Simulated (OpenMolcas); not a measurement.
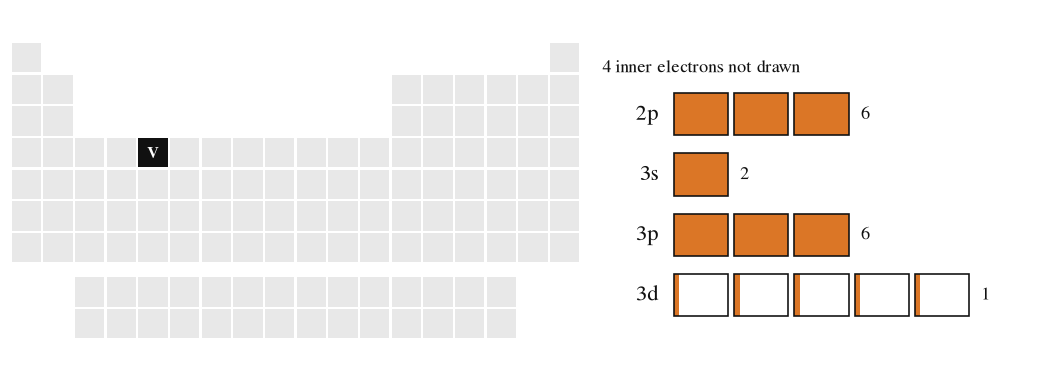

Left, the place of vanadium in the periodic table; right, the outer shells of the leading configuration of the lowest level: a box for each of the 2l + 1 orbitals, shaded by the share of the shell that is filled, with the electron count at the right.

## Multiconfigurational calculation for V⁴⁺

- system: V⁴⁺, among 5 point charges of −2.6 e at 2 Å, trigonal bipyramid (D3h), axial distortion 1.03, whose field is part of the energies.
- method: state-averaged SS-CASPT2, IPEA shift 0.25, imaginary shift 0.1 hartree, closed shells 3s 3p correlated, active space 1 electron in the shell 3d, basis ANO-RCC-VTZP, DKH2 scalar Hamiltonian, spin-orbit coupling by RASSI with atomic mean-field integrals (OpenMolcas)

## The input
```
&GATEWAY
Coord
1

V 0.0 0.0 0.0
Basis=ANO-RCC-VTZP
Group=NoSym
NoMove
AngMom=0.0 0.0 0.0
AMFI
XField
5 Angstrom 0
2.000000 0.000000 0.000000 -2.600000
-1.000000 1.732051 0.000000 -2.600000
-1.000000 -1.732051 0.000000 -2.600000
0.000000 0.000000 2.060000 -2.600000
0.000000 0.000000 -2.060000 -2.600000
&SEWARD
&RASSCF
FileOrb=start.orb
Symmetry=1
Spin=2
nActEl=1 0 0
Inactive=9
Ras2=5
CIRoot=5 5 1
SDav=5
CIMx=300
Iter=120 100
PrWF=0.3
OrbListing=Nothing
MaxOrb=0
>>> COPY $Project.JobIph JOB001
&RASSI
NrOfJobIphs=1 5
1 2 3 4 5
IphNames
JOB001
EJob
SpinOrbit
DIPRint=1.0
SOCoupling=1000.0
Subsets=2
Property=9
'ANGMOM' 1 'ANGMOM' 2 'ANGMOM' 3 'MLTPL  1' 1 'MLTPL  1' 2 'MLTPL  1' 3
'AMFI' 1 'AMFI' 2 'AMFI' 3
SOProperty=3
'ANGMOM' 1 'ANGMOM' 2 'ANGMOM' 3
>>> COPY JOB001 $Project.JobIph
&CASPT2
Multistate=5 1 2 3 4 5
NoMult
Frozen=5
IPEA=0.25
Imaginary=0.1
MaxIter=60
WThr=0.0 0.3 0.05
PrWF=0.5
NoMix
```

The file start.orb holds starting orbitals from an earlier step. A driver script formed the levels outside the program, from RASSI's spin-orbit matrix and the CASPT2 energies (for multi-state variants, the effective Hamiltonian), averaged over the components of each term or state. The log and the time are those of the CASPT2 step.

Launched with:
```bash
OMP_NUM_THREADS=1 MOLCAS_MEM=1689 MOLCAS_PROJECT=a pymolcas a.inp > a.log  # once for each step of the input, in one work folder
```

## Log (extracts)
```
--- CASPT2 ---
Orbital specifications:
      -----------------------

      Symmetry species                           1
                                                 a
      Frozen orbitals                            5
      Inactive orbitals                          4
      Active orbitals                            5
      Secondary orbitals                        45
      Deleted orbitals                           0
      Number of basis functions                 59
Type of calculation                        SS-CASPT2
      Fock operator                              state-specific
      IPEA shift                                 0.25
      Real shift                                 0.00
      Imaginary shift                            0.10
      The input orbitals will be transformed to quasi-canonical
Reference energy:        -958.3027262555
      E2 (Non-variational):      -0.2658438929
      Shift correction:          -0.0000704031
      E2 (Variational):          -0.2659142960
      Total energy:            -958.5686405515
      Residual norm:              0.0000000585
      Reference weight:           0.96127
      Contributions to the CASPT2 correlation energy
      Active & Virtual Only:          0.0000000001
      One Inactive Excited:          -0.0561302283
      Two Inactive Excited:          -0.2097136648
Reference energy:        -958.3027262530
      E2 (Non-variational):      -0.2663540422
      Shift correction:          -0.0000709393
      E2 (Variational):          -0.2664249816
      Total energy:            -958.5691512346
      Residual norm:              0.0000000614
      Reference weight:           0.96111
      Contributions to the CASPT2 correlation energy
      Active & Virtual Only:          0.0000000001
      One Inactive Excited:          -0.0566274366
      Two Inactive Excited:          -0.2097266058
::    CASPT2 Root  1     Total energy:   -958.56864055
::    CASPT2 Root  2     Total energy:   -958.56915123
::    CASPT2 Root  3     Total energy:   -958.56804862
::    CASPT2 Root  4     Total energy:   -958.56804875
::    CASPT2 Root  5     Total energy:   -958.54734376
```

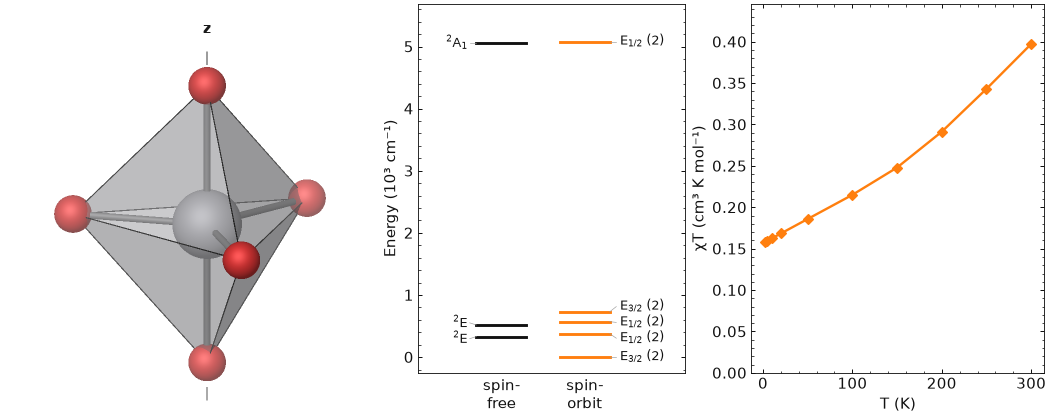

V⁴⁺ (3d) among 5 point charges of −2.6 e at 2 Å, arranged as: trigonal bipyramid (D3h), axial distortion 1.03, with its levels and susceptibility. Labels give the representation in O, Td, D4 or D3 as the site allows (double group for half-integer spin) where it could be assigned and, in brackets, the degeneracy; spin-free states, where drawn, share the zero of the spin-orbit levels. Powder susceptibility by Van Vleck's formula. The ground level is E₃/₂, a Kramers doublet, 100 % from states of spin multiplicity 2. Its principal g values are 0.00, 0.00 and 2.24, easy-axis. The next level lies at 377 cm⁻¹ (E₁/₂). The lowest spin-free state is ²E, from the free-ion D term; of the same spin there follow at 186 cm⁻¹ (²E) and 4,730 cm⁻¹ (²A₁) above it. χT is 0.158 cm³ K mol⁻¹ at 2 K and 0.397 at 300 K, an effective moment of 1.78 μB.

## Summary

- outcome: converged
- energy of the lowest spin-free term: −958.56890 hartree
- energy of the lowest spin-orbit level: −958.57040 hartree
- CASPT2 correlation energy: −0.2662 hartree
- largest spread among components of a term: 112.1 cm⁻¹
- lowest reference weight: 0.961
- hardware: 1 thread of Arm Neoverse N1, 24 GiB of memory available, shared host
- wall time: 1.8 s

## Notes

The components of ²E, which symmetry makes degenerate, are split by 112 cm⁻¹ in CASPT2. This is an artefact; the levels of such states rest on averages and are uncertain by about as much. To bear in mind: point charges lack covalency, field too small at true ligand charges.
